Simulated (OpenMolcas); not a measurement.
## Ni³⁺: multiconfigurational calculation

Ni³⁺, among 4 point charges of −2.5 e at 2.16 Å, square (D4h), whose field is part of the energies. Computed at this level: state-averaged CASSCF, active space 7 electrons in the shell 3d, basis ANO-RCC-VDZP, DKH2 scalar Hamiltonian, spin-orbit coupling by RASSI with atomic mean-field integrals (OpenMolcas).

**Key numbers**

```tsv
quantity	value
outcome	converged
energy of the lowest spin-free term	−1524.32734 hartree
energy of the lowest spin-orbit level	−1524.33142 hartree
largest spread among components of a term	0.0 cm⁻¹
hardware	1 thread of Arm Neoverse V1, 24 GiB of memory available, shared host
wall time	10 s
```

**Remarks**

Without dynamic correlation the splittings between terms come out too large, often by 20 to 50 %. To bear in mind: point charges lack covalency, field too small at true ligand charges; small active space favours high spin, ground spin may be wrong.

**Input**
```
&GATEWAY
Coord
1

Ni 0.0 0.0 0.0
Basis=ANO-RCC-VDZP
Group=XYZ
NoMove
AngMom=0.0 0.0 0.0
AMFI
XField
2 Angstrom 0
2.160000 0.000000 0.000000 -2.500000
0.000000 2.160000 0.000000 -2.500000
&SEWARD
&RASSCF
FileOrb=start.orb
Symmetry=1
Spin=4
nActEl=7 0 0
Inactive=3 6
Ras2=5 0
CIRoot=10 10 1
SDav=10
CIMx=300
Iter=120 100
PrWF=0.3
OrbListing=Nothing
MaxOrb=0
>>> COPY $Project.JobIph JOB001
&RASSCF
FileOrb=start.orb
Symmetry=1
Spin=2
nActEl=7 0 0
Inactive=3 6
Ras2=5 0
CIRoot=40 40 1
SDav=40
CIMx=300
Iter=120 100
PrWF=0.3
OrbListing=Nothing
MaxOrb=0
>>> COPY $Project.JobIph JOB002
&RASSI
NrOfJobIphs=2 10 40
1 2 3 4 5 6 7 8 9 10
1 2 3 4 5 6 7 8 9 10 11 12 13 14 15 16 17 18 19 20 21 22 23 24 25 26 27
28 29 30 31 32 33 34 35 36 37 38 39 40
IphNames
JOB001
JOB002
EJob
SpinOrbit
DIPRint=1.0
SOCoupling=1000.0
Subsets=2
Property=9
'ANGMOM' 1 'ANGMOM' 2 'ANGMOM' 3 'MLTPL  1' 1 'MLTPL  1' 2 'MLTPL  1' 3
'AMFI' 1 'AMFI' 2 'AMFI' 3
SOProperty=3
'ANGMOM' 1 'ANGMOM' 2 'ANGMOM' 3
```

The file start.orb holds starting orbitals from an earlier step. A driver script formed the levels outside the program, from RASSI's spin-orbit matrix and the active-space energies, averaged over the components of each term or state.

Run as:
```bash
OMP_NUM_THREADS=1 MOLCAS_MEM=1689 MOLCAS_PROJECT=a pymolcas a.inp > a.log  # once for each step of the input, in one work folder
```

**Output (extracts)**
```
--- SEWARD ---
Basis set label: NI.ANO-RCC...5S4P2D1F.

      Electronic valence basis set:
      ------------------
      Associated Effective Charge  28.000000 au
      Associated Actual Charge     28.000000 au
      Nuclear Model: Point charge

      Shell  nPrim  nBasis  Cartesian Spherical Contaminant
         s      21       5        X
         p      15       4        X
         d      10       2                 X
         f       6       1                 X
                  Relativistic Douglas-Kroll-Hess integrals:
                    - DKH order of Hamiltonian: 2
                    - DKH order of Properties : 0
                  Atomic mean-field integrals
--- RASSCF ---
Wave function specifications:
      -----------------------------

      Number of closed shell electrons          18
      Number of electrons in active shells       7
      Max number of holes in RAS1 space          0
      Max nr of electrons in RAS3 space          0
      Number of inactive orbitals                9
      Number of active orbitals                  5
      Number of secondary orbitals              20
      Spin quantum number                      1.5
      State symmetry                             1
Orbital specifications:
      -----------------------

      Symmetry species                           1   2
                                                ag  au
      Frozen orbitals                            0   0
      Inactive orbitals                          3   6
      Active orbitals                            5   0
      RAS1 orbitals                              0   0
      RAS2 orbitals                              5   0
      RAS3 orbitals                              0   0
      Secondary orbitals                         7  13
      Deleted orbitals                           0   0
      Number of basis functions                 15  19
      Number of CSFs                            10
      Number of root(s) required                10
      Iter CI   SX   CI       RASSCF       Energy    max ROT     max BLB   max BLB  Level Ln srch  Step   QN
          iter iter root      energy       change     param      element    value   shift minimum  type update
 Nr of preliminary CI iterations:   1
      Total energies have been shifted. Add                -1000.00 au
        1   1    7    0  -523.87578048    0.00E+00  -1.72E-01*   8  15 1  7.09E-01*  0.00   0.00    SX    NO
        2   1    7    0  -524.19357816   -3.18E-01* -8.47E-02    6  12 2  4.35E-01*  0.05   0.00    SX    NO
        3   1    7    0  -524.23839359   -4.48E-02* -6.22E-02    5  11 2 -2.28E-01*  0.00   0.00    SX    NO
        4   1    7    0  -524.25808867   -1.97E-02* -4.87E-02    6  12 2  1.80E-01*  0.00   0.00    SX    NO
        5   1    7    0  -524.26607473   -7.99E-03* -1.97E-02    5  11 2 -1.38E-01*  0.00   0.56    LS   YES
        6   1    6    0  -524.28074435   -1.47E-02*  2.24E-03    8  15 1  1.07E-02*  0.00   1.10    QN   YES
        7   1    5    0  -524.28086713   -1.23E-04*  2.29E-04    6  12 2  9.36E-04*  0.00   0.97    QN   YES
        8   1    4    0  -524.28086745   -3.12E-07*  4.72E-05    6  12 2  1.07E-04*  0.00   1.02    QN   YES
        9   1    3    0  -524.28086745   -6.08E-09   3.49E-06    7  14 1  8.46E-06   0.00   0.96    QN   YES
      Convergence after  9 iterations
       10   1    3    0  -524.28086745   -8.14E-11   3.49E-06    6  13 1 -6.61E-07   0.00   0.96    QN   YES
      Natural orbitals and occupation numbers for root  1
      sym 1:   1.063985   1.936015   1.000000   1.936015   1.063985
      Natural orbitals and occupation numbers for root  2
      sym 1:   1.000000   1.756284   1.243716   1.243716   1.756284
      Natural orbitals and occupation numbers for root  3
      sym 1:   1.243716   1.243716   1.756284   1.756284   1.000000
::    RASSCF root number  1 Total energy:  -1524.32733762
::    RASSCF root number  2 Total energy:  -1524.32487950
::    RASSCF root number  3 Total energy:  -1524.32487950
::    RASSCF root number  4 Total energy:  -1524.31499806
::    RASSCF root number  5 Total energy:  -1524.30288813
::    RASSCF root number  6 Total energy:  -1524.29721735
::    RASSCF root number  7 Total energy:  -1524.29721735
::    RASSCF root number  8 Total energy:  -1524.22501470
::    RASSCF root number  9 Total energy:  -1524.22501470
::    RASSCF root number 10 Total energy:  -1524.16922765
--- RASSCF ---
Wave function specifications:
      -----------------------------

      Number of closed shell electrons          18
      Number of electrons in active shells       7
      Max number of holes in RAS1 space          0
      Max nr of electrons in RAS3 space          0
      Number of inactive orbitals                9
      Number of active orbitals                  5
      Number of secondary orbitals              20
      Spin quantum number                      0.5
      State symmetry                             1
Orbital specifications:
      -----------------------

      Symmetry species                           1   2
                                                ag  au
      Frozen orbitals                            0   0
      Inactive orbitals                          3   6
      Active orbitals                            5   0
      RAS1 orbitals                              0   0
      RAS2 orbitals                              5   0
      RAS3 orbitals                              0   0
      Secondary orbitals                         7  13
      Deleted orbitals                           0   0
      Number of basis functions                 15  19
      Number of CSFs                            40
      Number of root(s) required                40
      Iter CI   SX   CI       RASSCF       Energy    max ROT     max BLB   max BLB  Level Ln srch  Step   QN
          iter iter root      energy       change     param      element    value   shift minimum  type update
 Nr of preliminary CI iterations:   1
      Total energies have been shifted. Add                -1000.00 au
        1   1    6    0  -524.14161224    0.00E+00  -6.10E-03    7  14 1 -1.74E-02*  0.00   0.00    SX    NO
        2   1    6    0  -524.14184296   -2.31E-04*  3.76E-03    4  12 2 -1.69E-02*  0.00   0.00    SX    NO
        3   1    6    0  -524.14190048   -5.75E-05*  3.23E-03    4  12 2  1.14E-02*  0.00   0.00    SX    NO
        4   1    6    0  -524.14193573   -3.53E-05*  2.61E-03    4  12 2 -9.60E-03*  0.00   0.00    SX    NO
        5   1    6    0  -524.14195947   -2.37E-05*  1.16E-03    4  12 2  7.77E-03*  0.00   0.55    LS   YES
        6   1    4    0  -524.14200580   -4.63E-05*  7.76E-06    7  14 1 -3.72E-05   0.00   1.01    QN   YES
        7   1    3    0  -524.14200581   -1.71E-09  -4.30E-07    5  11 2 -3.35E-06   0.00   1.03    QN   YES
      Convergence after  7 iterations
        8   1    3    0  -524.14200581   -7.73E-12  -4.30E-07    6  10 2 -5.25E-07   0.00   1.03    QN   YES
      Natural orbitals and occupation numbers for root  1
      sym 1:   1.180059   1.806297   1.606693   1.806297   0.600655
      Natural orbitals and occupation numbers for root  2
      sym 1:   1.151825   1.751558   1.248436   1.751558   1.096623
      Natural orbitals and occupation numbers for root  3
      sym 1:   1.790153   1.180505   1.723490   1.784028   0.521823
::    RASSCF root number  1 Total energy:  -1524.22956121
::    RASSCF root number  2 Total energy:  -1524.22696146
::    RASSCF root number  3 Total energy:  -1524.22591151
::    RASSCF root number  4 Total energy:  -1524.22591151
::    RASSCF root number  5 Total energy:  -1524.22132850
::    RASSCF root number  6 Total energy:  -1524.22043156
::    RASSCF root number  7 Total energy:  -1524.22043156
::    RASSCF root number  8 Total energy:  -1524.21534661
::    RASSCF root number  9 Total energy:  -1524.21125611
::    RASSCF root number 10 Total energy:  -1524.20965484
::    RASSCF root number 11 Total energy:  -1524.20965484
::    RASSCF root number 12 Total energy:  -1524.20087111
::    RASSCF root number 13 Total energy:  -1524.20087111
::    RASSCF root number 14 Total energy:  -1524.19479389
::    RASSCF root number 15 Total energy:  -1524.18995902
::    RASSCF root number 16 Total energy:  -1524.18974277
::    RASSCF root number 17 Total energy:  -1524.17821911
::    RASSCF root number 18 Total energy:  -1524.17781236
::    RASSCF root number 19 Total energy:  -1524.17753212
::    RASSCF root number 20 Total energy:  -1524.17753212
::    RASSCF root number 21 Total energy:  -1524.17326117
::    RASSCF root number 22 Total energy:  -1524.16411529
::    RASSCF root number 23 Total energy:  -1524.16411529
::    RASSCF root number 24 Total energy:  -1524.16400119
::    RASSCF root number 25 Total energy:  -1524.16390655
::    RASSCF root number 26 Total energy:  -1524.16007711
::    RASSCF root number 27 Total energy:  -1524.15497522
::    RASSCF root number 28 Total energy:  -1524.15497522
::    RASSCF root number 29 Total energy:  -1524.09160538
::    RASSCF root number 30 Total energy:  -1524.09160538
--- RASSI ---
SPIN-FREE ENERGIES:
  (Shifted by EMIN (a.u.) =      -1524.3273376209)

 SF State       Relative EMIN(au)   Rel lowest level(eV)    D:o, cm**(-1)      L_eff

     1             0.0000000000        0.0000000000              0.0000         2.9
     2             0.0024581230        0.0668889345            539.4956         2.9
     3             0.0024581230        0.0668889345            539.4956         2.9
     4             0.0123395624        0.3357765973           2708.2209         3.0
     5             0.0244494941        0.6653046284           5366.0437         3.0
     6             0.0301202741        0.8196144117           6610.6360         3.0
     7             0.0301202741        0.8196144117           6610.6360         3.0
    11             0.0977764107        2.6606316783          21459.4417         4.1
    12             0.1003761628        2.7313745359          22030.0213         4.1
    13             0.1014261120        2.7599451093          22260.4585         4.1
    14             0.1014261120        2.7599451093          22260.4585         4.1
     9             0.1023229251        2.7843486373          22457.2863         1.2
     8             0.1023229251        2.7843486373          22457.2863         1.2
    15             0.1060091171        2.8846550308          23266.3119         4.0
    16             0.1069060622        2.9090621503          23463.1686         4.7
    17             0.1069060622        2.9090621503          23463.1686         4.7
    18             0.1119910077        3.0474305679          24579.1851         4.0
    19             0.1160815154        3.1587389518          25476.9478         4.0
    20             0.1176827800        3.2023115822          25828.3848         4.2
    21             0.1176827800        3.2023115822          25828.3848         4.2
    22             0.1264665074        3.4413289804          27756.1901         2.2
    23             0.1264665074        3.4413289804          27756.1901         2.2
    24             0.1325437277        3.6066985686          29089.9858         3.4
    25             0.1373786009        3.7382621697          30151.1178         3.7
    26             0.1375948478        3.7441465495          30198.5785         4.8
    27             0.1491185088        4.0577213393          32727.7297         2.3
    28             0.1495252645        4.0687897249          32817.0023         4.0
    29             0.1498054989        4.0764152917          32878.5066         4.9
    30             0.1498054989        4.0764152917          32878.5066         4.9
    31             0.1540764466        4.1926336987          33815.8713         3.1
    10             0.1581099741        4.3023915756          34701.1283         1.1
    32             0.1632223278        4.4415058060          35823.1602         4.7
    33             0.1632223278        4.4415058060          35823.1602         4.7
    34             0.1633364309        4.4446107083          35848.2030         4.7
    35             0.1634310675        4.4471859019          35868.9733         3.4
    36             0.1672605149        4.5513904746          36709.4398         4.3
    37             0.1723624015        4.6902198821          37829.1745         1.9
    38             0.1723624015        4.6902198821          37829.1745         1.9
    39             0.2357322415        6.4146010730          51737.2468         3.1
    40             0.2357322415        6.4146010730          51737.2468         3.1
Eigenvalues of complex Hamiltonian:
   -----------------------------------
  (Shifted by EMIN (a.u.) =      -1524.3273376209)

 SO State       Relative EMIN(au)   Rel lowest level(eV)    D:o, cm**(-1)     J-value

     1            -0.0040789751        0.0000000000              0.0000         4.3
     2            -0.0040789751        0.0000000000              0.0000         4.3
     3            -0.0030591550        0.0277507189            223.8246         4.0
     4            -0.0030591550        0.0277507189            223.8246         4.0
     5            -0.0001325869        0.1073866942            866.1321         3.3
     6            -0.0001325869        0.1073866942            866.1321         3.3
     7             0.0030938190        0.1951816707           1574.2463         3.2
     8             0.0030938190        0.1951816707           1574.2463         3.2
     9             0.0036161488        0.2093949892           1688.8845         2.6
    10             0.0036161488        0.2093949892           1688.8845         2.6
    11             0.0066227857        0.2912097480           2348.7650         2.0
    12             0.0066227857        0.2912097480           2348.7650         2.0
    13             0.0112137228        0.4161355091           3356.3592         2.5
    14             0.0112137228        0.4161355091           3356.3592         2.5
    15             0.0128319964        0.4601709787           3711.5292         2.5
    16             0.0128319964        0.4601709787           3711.5292         2.5
    17             0.0238688749        0.7604997429           6133.8441         3.0
    18             0.0238688749        0.7604997429           6133.8441         3.0
    19             0.0245223803        0.7782825290           6277.2719         1.7
    20             0.0245223803        0.7782825290           6277.2719         1.7
    21             0.0248473504        0.7871254176           6348.5946         2.7
    22             0.0248473504        0.7871254176           6348.5946         2.7
    23             0.0290491552        0.9014623513           7270.7842         1.7
    24             0.0290491552        0.9014623513           7270.7842         1.7
    25             0.0323756848        0.9919818309           8000.8730         1.7
    26             0.0323756848        0.9919818309           8000.8730         1.7
    27             0.0355559321        1.0785207700           8698.8567         1.3
    28             0.0355559321        1.0785207700           8698.8567         1.3
    29             0.0952579891        2.7030965012          21801.9436         2.5
    30             0.0952579891        2.7030965012          21801.9436         2.5
    31             0.0983469210        2.7871506210          22479.8858         2.6
    32             0.0983469210        2.7871506210          22479.8858         2.6
    33             0.0991535641        2.8091004968          22656.9235         3.1
    34             0.0991535641        2.8091004968          22656.9235         3.1
    35             0.1002678323        2.8394212792          22901.4771         1.4
    36             0.1002678323        2.8394212792          22901.4771         1.4
    37             0.1011092874        2.8623184398          23086.1551         2.2
    38             0.1011092874        2.8623184398          23086.1551         2.2
    39             0.1019042645        2.8839508690          23260.6324         1.8
    40             0.1019042645        2.8839508690          23260.6324         1.8
    41             0.1032835274        2.9214825233          23563.3457         1.5
Weights of the five most important spin-orbit-free states for each spin-orbit state.

 SO State  Total energy (au)           Spin-free states, spin, and weights
 -------------------------------------------------------------------------------------------------------
    1        -0.004079       1 1.5  0.6420    2 1.5  0.1753    3 1.5  0.1753    4 1.5  0.0044   19 0.5  0.0013
    2        -0.004079       1 1.5  0.6420    2 1.5  0.1753    3 1.5  0.1753    4 1.5  0.0044   19 0.5  0.0013
    3        -0.003059       1 1.5  0.5646    3 1.5  0.2079    2 1.5  0.2079    4 1.5  0.0152    5 1.5  0.0022
    4        -0.003059       1 1.5  0.5646    3 1.5  0.2079    2 1.5  0.2079    4 1.5  0.0152    5 1.5  0.0022
    5        -0.000133       2 1.5  0.4686    3 1.5  0.4686    4 1.5  0.0411    1 1.5  0.0100    5 1.5  0.0090
    6        -0.000133       2 1.5  0.4686    3 1.5  0.4686    4 1.5  0.0411    1 1.5  0.0100    5 1.5  0.0090
    7         0.003094       3 1.5  0.4672    2 1.5  0.4672    1 1.5  0.0323    4 1.5  0.0300    5 1.5  0.0010
    8         0.003094       2 1.5  0.4672    3 1.5  0.4672    1 1.5  0.0323    4 1.5  0.0300    5 1.5  0.0010
    9         0.003616       1 1.5  0.4208    3 1.5  0.2668    2 1.5  0.2668    4 1.5  0.0374    5 1.5  0.0060
   10         0.003616       1 1.5  0.4208    2 1.5  0.2668    3 1.5  0.2668    4 1.5  0.0374    5 1.5  0.0060
   11         0.006623       2 1.5  0.3229    3 1.5  0.3229    1 1.5  0.3145    4 1.5  0.0342    7 1.5  0.0016
   12         0.006623       3 1.5  0.3229    2 1.5  0.3229    1 1.5  0.3145    4 1.5  0.0342    7 1.5  0.0016
```

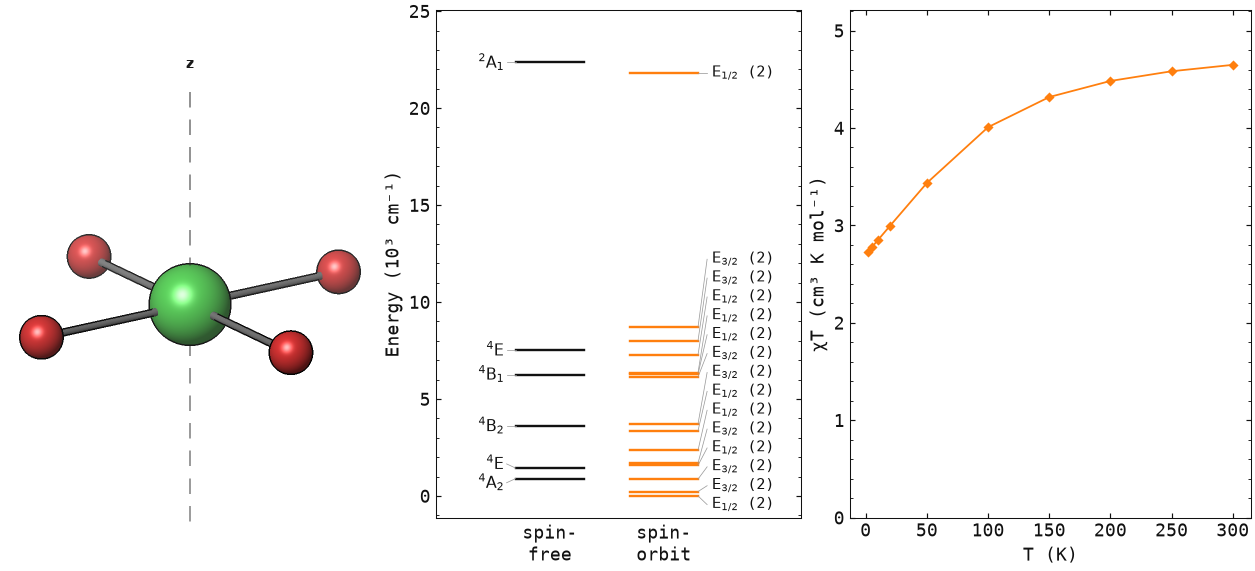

Ni³⁺ (3d⁷) among 4 point charges of −2.5 e at 2.16 Å, arranged as: square (D4h), with its levels and susceptibility. Labels give the representation in O, Td, D4 or D3 as the site allows (double group for half-integer spin) where it could be assigned and, in brackets, the degeneracy; spin-free states, where drawn, share the zero of the spin-orbit levels. Powder susceptibility by Van Vleck's formula. The ground level is E₁/₂, a Kramers doublet, 100 % from states of spin multiplicity 4. Its principal g values are 1.71, 6.46 and 6.46, easy-plane. The next level lies at 224 cm⁻¹ (E₃/₂). The lowest spin-free state is ⁴A₂, from the free-ion F term; of the same spin there follow at 539 cm⁻¹ (⁴E), 2,710 cm⁻¹ (⁴B₂) and 5,370 cm⁻¹ (⁴B₁) above it. χT is 2.73 cm³ K mol⁻¹ at 2 K and 4.65 at 300 K, an effective moment of 6.10 μB.
